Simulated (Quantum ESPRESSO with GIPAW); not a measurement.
# Reading a static ¹¹⁹Sn powder pattern: SnClF

SnClF in the orthorhombic space group Pnma. The magnetic shielding tensors come from a GIPAW calculation (PBEsol, Quantum ESPRESSO), after the atoms had been relaxed in the given cell. The plot shows what the Sn site would give in a powder that doesn't spin, from the shielding tensor alone; couplings to other nuclei are left out, and 11 ppm of broadening is added. No reference line is used, so all values count from the isotropic shift.

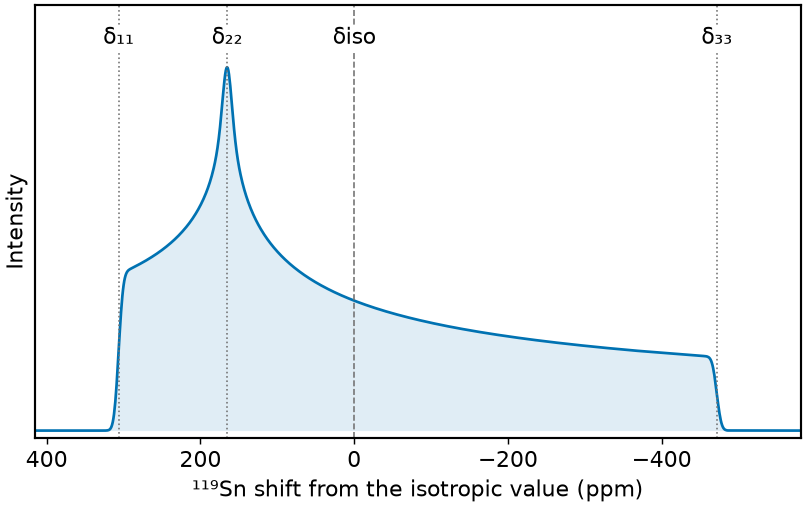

Each Sn atom has three F and one Cl at 2.25 to 2.55 Å. The pattern's two ends give δ₁₁ = 306.5 ppm and δ₃₃ = −471.7 ppm, its peak δ₂₂ = 165.2 ppm. The span is 778.2 ppm. Fast spinning at the magic angle would gather all this into one line at zero, the mean of the three. Spin–orbit coupling, which Sn would call for, is left out.

Measured cost of this study's runs, whether or not they are used above (PBEsol, SnClF, 12 atoms, k-mesh 5×6×3, cutoff 55 Ry), all on 4 MPI ranks of Arm Neoverse V1, shared host:

| program | run | wall time |
| --- | --- | --- |
| Quantum ESPRESSO | SCF | 2.4 min |
| Quantum ESPRESSO's gipaw.x | NMR shieldings | 33 min |

Each time is that of one step. Some steps read the files of earlier runs, which need not all be listed here.

[This study's Quantum ESPRESSO runs used a patched development version (8.0dev).]
